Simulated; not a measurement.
# Mg interstitial in CaO: how the atoms around it move

A Mg interstitial in CaO, a crystal with space group Fm3̄m: charge state +1, in a supercell of 55 atoms whose total spin moment was set to 1 μB. The atoms were relaxed with r²SCAN.

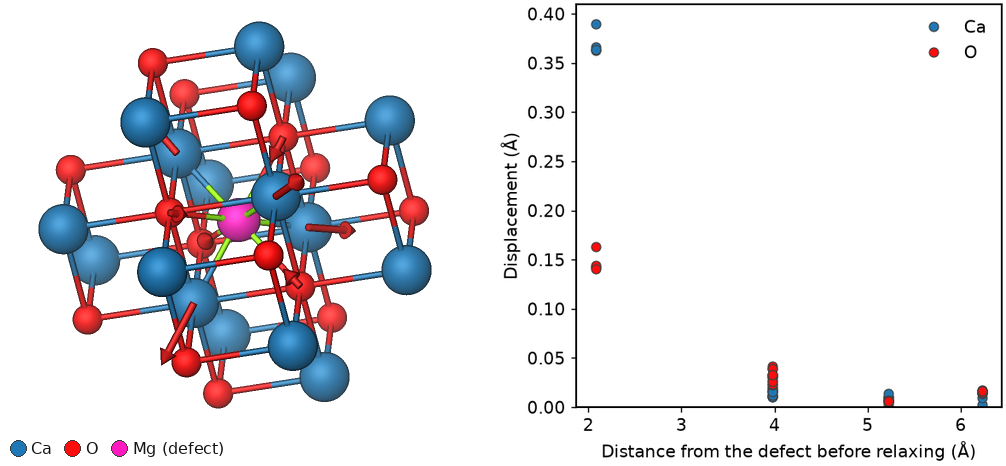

Left: the surroundings of the defect before relaxing, with arrows 4 times as long as the displacements. Right: how far each other atom moves.

The nearest neighbours of the Mg atom are four O and four Ca. Some of them move toward it and others away: O from 2.08 Å to 1.93–1.94 Å; Ca from 2.08 Å to 2.44–2.45 Å. The largest displacement of another atom is 0.39 Å; beyond 5.1 Å, half the shortest distance between a defect and its periodic image, no atom moves by more than 0.02 Å.

The run (relaxation of atoms, r2SCAN, spin-polarised, Ca27MgO27, 55 atoms, charge +1, k-mesh 1×1×1, cutoff 500 eV) took 5.2 min on 4 threads of Arm Neoverse V1, shared host.
